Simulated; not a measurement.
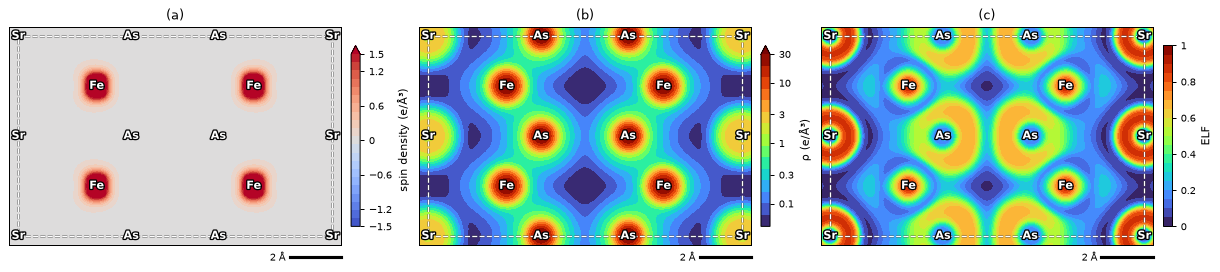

The picture shows: SrFe₂As₂. (a) spin density; (b) valence charge density (pseudo); (c) electron localisation function on the (110) plane of the conventional cell.

Space group Fmmm; not relaxed (largest force 0.6 eV/Å); the SCF solution may not be the lowest one; Hubbard U of 1 eV on Fe d only; the program warned that another magnetic order may lie lower; spin-polarised.

Level of theory: DFT PBEsol+U, scalar-relativistic, plane waves, PAW.

In a PAW calculation such maps are meaningful between the atoms, not at the nuclei.

**Interpret the plot.**

The section cuts through Sr, Fe and As sites.
Fe–As (2.37 Å): ρ is about 0.48 e/Å³ halfway; the ELF is about 0.40 at the midpoint.
Between the atoms the lowest density in this plane is 0.04 e/Å³.
The features right at Sr and Fe lie inside the PAW spheres, where the map follows smoothed inner orbitals and isn't to be read closely.
The spin density sits on Fe: +2.3 μB (×8) in one cell of 20 atoms: parallel moments (a ferromagnetic arrangement) in this solution. The cell of the calculation (10 atoms) carries 9.5 μB of net spin moment.

The PBEsol+U single point behind this (10 atoms in its input) took 6.5 min on 2 threads of Arm Neoverse V1, with a peak memory of 3.4 GiB. Launch command: `dft run input.yaml --threads 2 --pin off --max-ram 6144MiB --backend cpu --events-out ev --progress --plain --runs-dir out`. The host was shared with other jobs. The program was a development build.
